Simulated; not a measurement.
## V$_{2}$O$_{5}$: field-gradient calculation

System: V$_{2}$O$_{5}$ (P2₁/m, 14 atoms in the cell).
Method: DFT, PBE, plane-wave PAW, default files, scalar-relativistic, no spin polarisation.

The structure derives from an entry of the Crystallography Open Database. Figures and captions count atoms from 1; the log counts them from 0 in places.

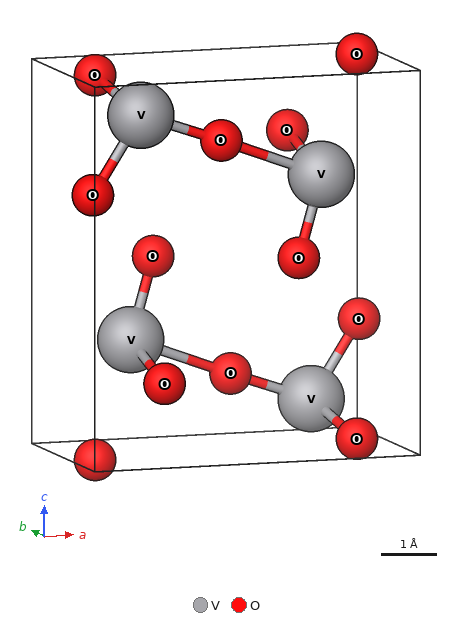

**Figure 1.** The input geometry (ball-and-stick view of the cell of the calculation, seen slightly off an axis). Near neighbours in the crystal (not all of them lie inside the picture): V has 4 O at 1.65 to 1.87 Å; V has 5 O at 1.58 to 2.06 Å; O has 2 V at 1.65 to 2.06 Å; O has 1 V at 1.58 Å.

Input
```yaml
crystal:
  lattice:
    - [6.2846045592, 0.0, 0.0]
    - [0.0, 3.57177, 0.0]
    - [-0.0085690324, 0.0, 7.1139948392]
  atoms:
    - { symbol: V, position: [0.8103, 0.75, 0.0998] }
    - { symbol: V, position: [0.1897, 0.25, 0.9002] }
    - { symbol: V, position: [0.2557, 0.75, 0.2773] }
    - { symbol: V, position: [0.7443, 0.25, 0.7227] }
    - { symbol: O, position: [0.4374, 0.25, 0.8241] }
    - { symbol: O, position: [0.5626, 0.75, 0.1759] }
    - { symbol: O, position: [0.1464, 0.75, 0.9693] }
    - { symbol: O, position: [0.8536, 0.25, 0.0307] }
    - { symbol: O, position: [0.3248, 0.75, 0.4914] }
    - { symbol: O, position: [0.6752, 0.25, 0.5086] }
    - { symbol: O, position: [0.9576, 0.75, 0.3012] }
    - { symbol: O, position: [0.0424, 0.25, 0.6988] }
    - { symbol: O, position: [0.2627, 0.25, 0.1992] }
    - { symbol: O, position: [0.7373, 0.75, 0.8008] }
kpoints:
  mp_grid: { grid: [4, 8, 4] }
scf:
  occupations: { method: fermi_dirac, width: 0.01 }
hamiltonian:
  xc: pbe
  pseudopotentials: { kind: paw }
output:
  forces: true
  stress: true
  populations: true
  efg:
    quadrupole_moments_barn: { V: -0.052, O: -0.02558 }
    contact_densities: true
```

Run on 4 threads of Arm Neoverse N1, 54 GiB of memory available, shared host.

Command:
```bash
dft run input.yaml --threads 4 --pin off --max-ram 8192MiB --backend cpu --events-out ev --progress --plain --runs-dir out
```

Output
```
Engine: dft, aarch64-unknown-linux-gnu
Pseudopotentials: kind: paw
Pseudopotential: V, paw, valence charge 13, recommended cutoff 420 eV (normal), V.paw
Pseudopotential: O, paw, valence charge 6, recommended cutoff 420 eV (normal), O.paw
Functional definition: PBE
  parameter kappa = 0.804
  parameter beta = 0.06672455060314922
  exchange = pbe_x(kappa = kappa, mu = beta*pi^2/3)
  correlation = pbe_c(beta = beta)
Crystal: 14 atoms, lattice volume = 159.689 Å³
Basis set: ecut = 420 eV, 3085 PW (Γ), exchange–correlation on 90×48×96 points (8 copies of the dense FFT grid, shifted against one another)
Bands: 70, of which v1, the nominal top of the filled ones, is band 56 counted from 1 (55 counted from 0)
Symmetry: 4 space group operations
Space group: P21/m (ITA 11), of the structure as read, at distance tolerance 5.4e-5 Å
k-points: 50 of 128
Non-local potential: V, projectors of the file, l = 0: 3, l = 1: 2, l = 2: 3, l = 3: 1
Non-local potential: O, projectors of the file, l = 0: 2, l = 1: 2, l = 2: 1
PAW form: soft (Blöchl's): semilocal exchange-correlation on the pseudo side does not see the compensation charge
PAW one-centre angular grid: V, 590 points (default); XC on 64 Gauss nodes
PAW one-centre angular grid: O, 110 points (default); XC on 64 Gauss nodes
Initial density: superposition of atomic densities (neutral atoms: chi_scale 0, normalization atom), corrected by the library's trained network
Initial wavefunctions: pseudopotential atomic-orbital guess
Functional: x = pbe(κ = 0.804, μ = 0.2195149727645171), c = pbe(β = 0.06672455060314922)
SCF iter   1: F=—  HF=-17330.798214 eV  |F-HF|=—  |Δ(HF+E_count)|=         —  Δρ=9.33e-3  dr2=1.47e-1  ethr=1.77e-3  ⟨swp⟩=5.2  Hψ=11538  notcnv=0  defer=127
preconditioner: auto → Resta (q_TF=auto, 2.572 Å⁻¹)  ε∞=8.8  [insulator: Δε(μ)=1.648 eV  Ē_g=9.430 eV  σ=0.010 eV  W_gap=1.00  n_scr=42 (ndim 8)  ℏωp=26.3 eV  f_vac=0.109  D(μ)=0.00/eV (n_scr^D=0)  ε∞_Penn≈8.8]
SCF iter   2: F=—  HF=-17330.784696 eV  |F-HF|=—  |Δ(HF+E_count)|=   1.35e-2  Δρ=6.25e-3  dr2=4.30e-2  ethr=1.31e-4  ⟨swp⟩=2.9  Hψ=6286  notcnv=0  defer=379
SCF iter   3: F=—  HF=-17330.781258 eV  |F-HF|=—  |Δ(HF+E_count)|=   3.44e-3  Δρ=3.60e-3  dr2=2.34e-2  ethr=3.84e-5  ⟨swp⟩=2.3  Hψ=5071  notcnv=0  defer=379
SCF iter   4: F=—  HF=-17330.779956 eV  |F-HF|=—  |Δ(HF+E_count)|=   1.30e-3  Δρ=1.85e-3  dr2=6.54e-3  ethr=2.09e-5  ⟨swp⟩=2.1  Hψ=4799  notcnv=0  defer=379
SCF iter   5: F=—  HF=-17330.779295 eV  |F-HF|=—  |Δ(HF+E_count)|=   6.60e-4  Δρ=6.07e-4  dr2=1.10e-3  ethr=5.84e-6  ⟨swp⟩=2.0  Hψ=4936  notcnv=0  defer=379
SCF iter   6: F=—  HF=-17330.779290 eV  |F-HF|=—  |Δ(HF+E_count)|=   5.43e-6  Δρ=4.81e-4  dr2=4.36e-4  ethr=9.84e-7  ⟨swp⟩=2.0  Hψ=4831  notcnv=0  defer=379
SCF iter   7: F=—  HF=-17330.779280 eV  |F-HF|=—  |Δ(HF+E_count)|=   9.50e-6  Δρ=1.64e-4  dr2=7.31e-5  ethr=3.89e-7  ⟨swp⟩=2.0  Hψ=4287  notcnv=0  defer=379
SCF iter   8: F=—  HF=-17330.779254 eV  |F-HF|=—  |Δ(HF+E_count)|=   2.68e-5  Δρ=8.08e-5  dr2=1.14e-5  ethr=6.52e-8  ⟨swp⟩=2.0  Hψ=4786  notcnv=0  defer=379
SCF iter   9: F=—  HF=-17330.779258 eV  |F-HF|=—  |Δ(HF+E_count)|=   4.41e-6  Δρ=4.16e-5  dr2=3.76e-6  ethr=1.01e-8  ⟨swp⟩=2.0  Hψ=4621  notcnv=0  defer=379
SCF iter  10: F=—  HF=-17330.779259 eV  |F-HF|=—  |Δ(HF+E_count)|=   1.38e-6  Δρ=2.27e-5  dr2=8.09e-7  ethr=3.35e-9  ⟨swp⟩=2.0  Hψ=4582  notcnv=0  defer=379
SCF iter  11: F=—  HF=-17330.779259 eV  |F-HF|=—  |Δ(HF+E_count)|=   1.28e-7  Δρ=1.04e-5  dr2=2.04e-7  ethr=7.22e-10  ⟨swp⟩=2.0  Hψ=4902  notcnv=0  defer=379
SCF iter  12: F=-17330.779259 eV  HF=-17330.779259 eV  |F-HF|=2.66e-8  |Δ(HF+E_count)|=   5.38e-8  Δρ=6.50e-6  dr2=6.64e-8  ethr=8.93e-11  ⟨swp⟩=9.5  Hψ=13373  notcnv=0
SCF 1 converged in 12 iterations: F = -17330.779259 eV  dr2 = 6.64e-8
  greatest PAW one-centre occupation: 1.000 electrons in one spin orbital (limit 2), on the V atom at site 1 (counted from 0), in its partial waves of l = 0
```

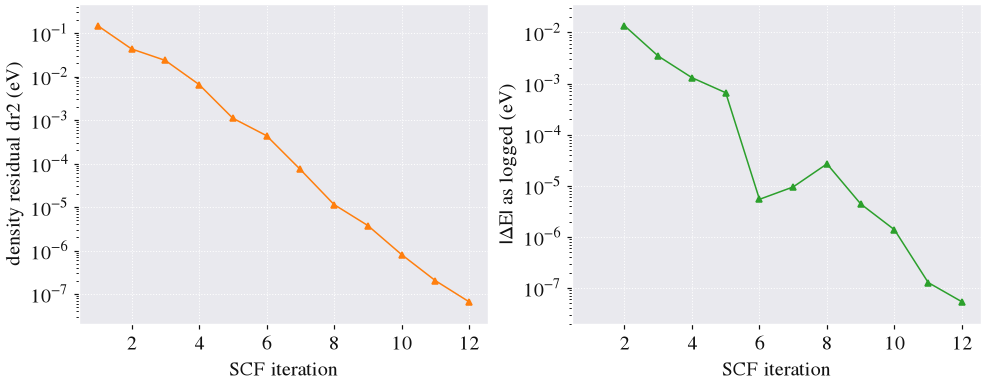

**Figure 2.** Convergence of the self-consistent field: density residual dr2 and size of the energy change against the SCF iteration. The residual falls at every step.

```
SCF converged after 12 iterations
Free energy (F): -17330.779259 eV
Harris-Foulkes:  -17330.779259 eV  (|F-HF|=2.66e-8)
Internal energy: -17330.779259 eV  (E = F + TS)
E sigma→0 (E₀):  -17330.779259 eV
Fermi energy:    6.444922 eV
--- Per-component energies (eV) ---
  E_band       = -1260.083202
  E_kinetic    = 3086.712894
  E_local      = -10357.051456  (includes V_loc(G=0)·N_el)
  E_nonlocal   = 273.611697
  E_hartree    = 4228.396000
  E_xc         = -1255.766806
  E_vxc        = -1597.365095  (∫ρ·V_xc dr)
  E_paw        = -6015.263248  (= ΣΔE_a)
  E_vpaw       = -1122.806702  (= ΣTr[D̂ρ^β])
  E_aug_tail   = 0.025074  (compensation charges beyond the density's cutoff)
  E_ewald      = -7291.443415
  E_smearing   = -0.000000  (= −TS)
  E_closure    = 0.000000  (closes the sum)
  Σ components = -17330.779259   (vs F -17330.779259, Δ=0.00e0)
--- Forces (eV/Å), atoms counted from 1 ---
  atom   1  V     -1.18557617     0.00000000    -0.08112521
  atom   2  V      1.18557617     0.00000000     0.08112521
  atom   3  V      0.62159968     0.00000000     0.84976383
  atom   4  V     -0.62159968     0.00000000    -0.84976383
  atom   5  O     -0.36055068     0.00000000     0.24605115
  atom   6  O      0.36055068     0.00000000    -0.24605115
  atom   7  O     -0.17796170     0.00000000     0.05145424
  atom   8  O      0.17796170     0.00000000    -0.05145424
  atom   9  O     -0.29363697     0.00000000    -0.52691852
  atom  10  O      0.29363697     0.00000000     0.52691852
  atom  11  O      0.47521835     0.00000000     0.37335541
  atom  12  O     -0.47521835     0.00000000    -0.37335541
  atom  13  O     -0.21757346     0.00000000    -0.20024575
  atom  14  O      0.21757346     0.00000000     0.20024575
  max |Σ_I F_I| component: 2.78e-17 eV/Å
--- Stress (GPa, compression-positive) ---
        2.003359       0.000000       1.271640
        0.000000       3.102884       0.000000
        1.271638       0.000000       3.260618
  P = ⅓ Tr σ = 2.7890 GPa (27.890 kbar)
--- PAW observables at the nuclei: V_zz in 10²¹ V/m², potentials from the cell's mean, atoms counted from 1 ---
  atom   1  V  V_zz =    +3.029255   η = 0.7136   by run symmetry: allowed   C_q = -3.8088 MHz
            electrostatic potential = -2686.483701 V   contact ρ = 66017.537713 e/Å³
  atom   2  V  V_zz =    +3.029255   η = 0.7136   by run symmetry: allowed   C_q = -3.8088 MHz
            electrostatic potential = -2686.483701 V   contact ρ = 66017.537713 e/Å³
  atom   3  V  V_zz =    +5.732900   η = 0.4554   by run symmetry: allowed   C_q = -7.2083 MHz
            electrostatic potential = -2686.647041 V   contact ρ = 66015.812245 e/Å³
  atom   4  V  V_zz =    +5.732900   η = 0.4554   by run symmetry: allowed   C_q = -7.2083 MHz
            electrostatic potential = -2686.647041 V   contact ρ = 66015.812245 e/Å³
  atom   5  O  V_zz =    -2.430817   η = 0.5963   by run symmetry: allowed   C_q = +1.5035 MHz
            electrostatic potential = -621.355046 V   contact ρ = 2159.982221 e/Å³
  atom   6  O  V_zz =    -2.430817   η = 0.5963   by run symmetry: allowed   C_q = +1.5035 MHz
            electrostatic potential = -621.355046 V   contact ρ = 2159.982221 e/Å³
  atom   7  O  V_zz =    +5.132142   η = 0.2148   by run symmetry: allowed   C_q = -3.1743 MHz
            electrostatic potential = -621.465487 V   contact ρ = 2157.333908 e/Å³
  atom   8  O  V_zz =    +5.132142   η = 0.2148   by run symmetry: allowed   C_q = -3.1743 MHz
            electrostatic potential = -621.465487 V   contact ρ = 2157.333908 e/Å³
  atom   9  O  V_zz =    -3.629673   η = 0.4014   by run symmetry: allowed   C_q = +2.2450 MHz
            electrostatic potential = -621.616785 V   contact ρ = 2163.219869 e/Å³
  atom  10  O  V_zz =    -3.629673   η = 0.4014   by run symmetry: allowed   C_q = +2.2450 MHz
            electrostatic potential = -621.616785 V   contact ρ = 2163.219869 e/Å³
  atom  11  O  V_zz =    -2.790037   η = 0.1065   by run symmetry: allowed   C_q = +1.7257 MHz
            electrostatic potential = -621.469911 V   contact ρ = 2159.992771 e/Å³
  atom  12  O  V_zz =    -2.790037   η = 0.1065   by run symmetry: allowed   C_q = +1.7257 MHz
            electrostatic potential = -621.469911 V   contact ρ = 2159.992771 e/Å³
  atom  13  O  V_zz =    +3.174960   η = 0.4796   by run symmetry: allowed   C_q = -1.9638 MHz
            electrostatic potential = -621.494517 V   contact ρ = 2157.968795 e/Å³
  atom  14  O  V_zz =    +3.174960   η = 0.4796   by run symmetry: allowed   C_q = -1.9638 MHz
            electrostatic potential = -621.494517 V   contact ρ = 2157.968795 e/Å³
--- Band table (eV; the first three rows and the last of 50) ---
  k-point 0: bands = ["-58.4645", "-58.4595", "-58.2568", "-58.2566", "-32.4712", "-32.4328", "-32.3654", "-32.3585", "-32.2571", "-32.2571", "-32.2415", "-32.2405", "-32.0897", "-32.0869", "-32.0752", "-32.0744", "-12.2513", "-11.4426", "-10.9850", "-10.9753", "-10.7401", "-10.6490", "-10.5263", "-10.4096", "-10.0916", "-9.8295", "0.8163", "1.1716", "1.1779", "1.2751", "1.6103", "1.7598", "2.0912", "2.2105", "2.2947", "2.5703", "2.7266", "2.9452", "3.3575", "3.4823", "3.5726", "3.5997", "3.6936", "3.7309", "3.9853", "4.0567", "4.3820", "4.3882", "4.3925", "4.5769", "4.7584", "4.8218", "4.9169", "5.1792", "5.4259", "5.4286", "7.2694", "7.3787", "8.9219", "8.9702", "8.9845", "9.1247", "9.2427", "9.4965", "9.7078", "9.8190", "10.1921", "10.2928", "10.3978", "10.4512"]
  k-point 1: bands = ["-58.4645", "-58.4595", "-58.2568", "-58.2566", "-32.4712", "-32.4329", "-32.3652", "-32.3584", "-32.2571", "-32.2568", "-32.2420", "-32.2405", "-32.0898", "-32.0868", "-32.0752", "-32.0743", "-12.2335", "-11.4607", "-11.0233", "-10.9478", "-10.7541", "-10.6324", "-10.5252", "-10.4160", "-10.0780", "-9.8312", "0.8282", "1.0720", "1.1804", "1.3992", "1.6069", "1.7711", "2.0345", "2.2293", "2.3590", "2.5613", "2.8165", "2.9324", "3.3418", "3.4117", "3.5205", "3.5788", "3.6571", "3.9044", "3.9714", "4.0919", "4.2000", "4.3612", "4.5093", "4.5296", "4.7521", "4.7624", "4.9204", "5.2249", "5.3789", "5.4270", "7.2606", "7.3957", "8.9080", "8.9606", "8.9882", "9.1539", "9.2675", "9.4830", "9.7051", "9.8212", "10.1241", "10.3480", "10.3716", "10.4757"]
  k-point 2: bands = ["-58.4645", "-58.4595", "-58.2569", "-58.2566", "-32.4711", "-32.4329", "-32.3650", "-32.3583", "-32.2571", "-32.2565", "-32.2426", "-32.2405", "-32.0900", "-32.0867", "-32.0752", "-32.0743", "-12.2145", "-11.4814", "-11.0409", "-10.9387", "-10.7635", "-10.6219", "-10.5222", "-10.4236", "-10.0642", "-9.8332", "0.8420", "1.0166", "1.1827", "1.4812", "1.5990", "1.7825", "2.0756", "2.1170", "2.5512", "2.5690", "2.6102", "3.1923", "3.3143", "3.3535", "3.4985", "3.5705", "3.6011", "3.8857", "4.0648", "4.0854", "4.0981", "4.2759", "4.4979", "4.6025", "4.7029", "4.7704", "4.9108", "5.2978", "5.3065", "5.4088", "7.2535", "7.4109", "8.9028", "8.9531", "8.9896", "9.1611", "9.3070", "9.4626", "9.7023", "9.8231", "10.0810", "10.3538", "10.3814", "10.4913"]
  k-point 49: bands = ["-58.4600", "-58.4600", "-58.2549", "-58.2549", "-32.4469", "-32.4469", "-32.3588", "-32.3588", "-32.3131", "-32.3131", "-32.2433", "-32.2433", "-32.1330", "-32.1330", "-32.0880", "-32.0880", "-11.0758", "-11.0758", "-10.6823", "-10.6823", "-10.6325", "-10.6325", "-10.5013", "-10.5013", "-9.9365", "-9.9365", "0.8413", "0.8413", "1.1361", "1.1361", "1.3454", "1.3454", "1.8011", "1.8011", "2.0891", "2.0891", "2.4604", "2.4604", "2.4770", "2.4770", "3.1817", "3.1817", "3.3075", "3.3075", "3.8266", "3.8266", "4.3251", "4.3251", "4.6722", "4.6722", "4.8401", "4.8401", "4.9004", "4.9004", "5.6367", "5.6367", "8.3346", "8.3346", "8.6657", "8.6657", "8.9275", "8.9275", "9.1732", "9.1732", "9.2935", "9.2935", "9.5880", "9.5880", "10.3973", "10.3973"]
--- Löwdin populations: 14 sites ---
  site symbol       q [e]
     0      V     11.6222
     1      V     11.6222
     2      V     11.6190
     3      V     11.6190
     4      O      6.4499
     5      O      6.4499
     6      O      6.7085
     7      O      6.7085
     8      O      6.2858
     9      O      6.2858
    10      O      6.4833
    11      O      6.4833
    12      O      6.6433
    13      O      6.6433
  spilling = 0.003358 (of n_electrons = 112.000000)
```

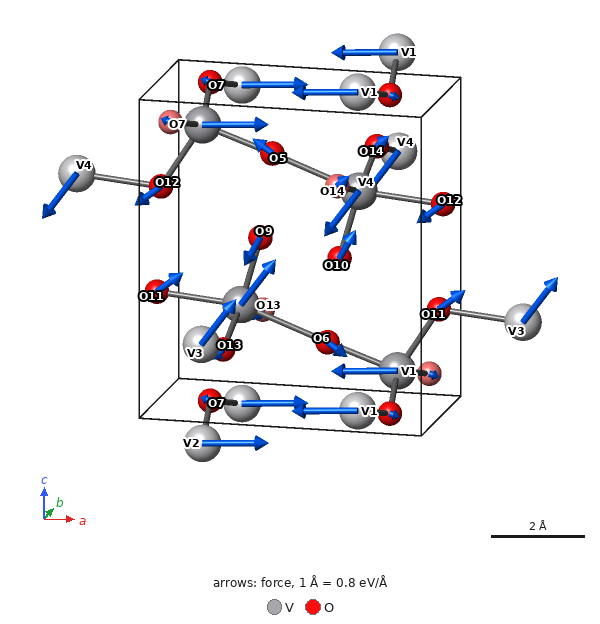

**Figure 3.** Forces on the atoms as blue arrows (ball-and-stick view of the cell of the calculation, seen slightly off an axis; neighbours outside the cell are drawn fainter; atoms are numbered from 1 in the order of the input). The largest act on V1, V2 (1.19 eV/Å); V3, V4 (1.05 eV/Å); O9, O10, O11, O12 (0.60 eV/Å); O5, O6 (0.44 eV/Å). The geometry is not a stationary point of this energy.

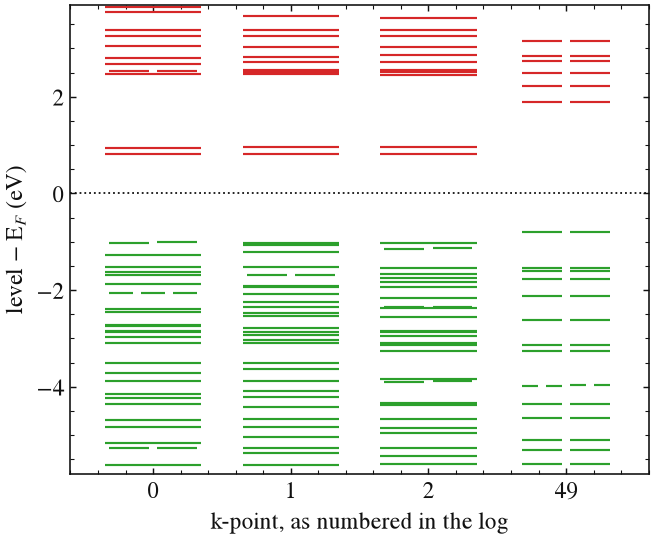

**Figure 4.** Kohn–Sham levels near the Fermi level (dotted) at the few k-points that the log prints; levels within 0.02 eV of each other stand side by side. Among these points the highest filled and lowest empty levels are 1.62 eV apart, which is the gap on the mesh.

Key numbers

| quantity | value |
| --- | --- |
| outcome | converged |
| space group (tolerance 0.01 Å) | P2₁/m (11) |
| electrons treated | 112 |
| free energy | −17330.7793 eV |
| Fermi energy | 6.445 eV |
| gap on the k-point mesh | 1.62 eV |
| pressure | 2.79 GPa |
| field gradient V_zz (10²¹ V/m²) | V 3.03, V 3.03, V 5.73, V 5.73, O −2.43, O −2.43, O 5.13, O 5.13 (the first 8 of 14 sites) |
| largest force (length of the vector) | 1.188 eV/Å |
| wall time | 31 s (CPU time 2 min) |
| peak memory | 0.82 GiB |
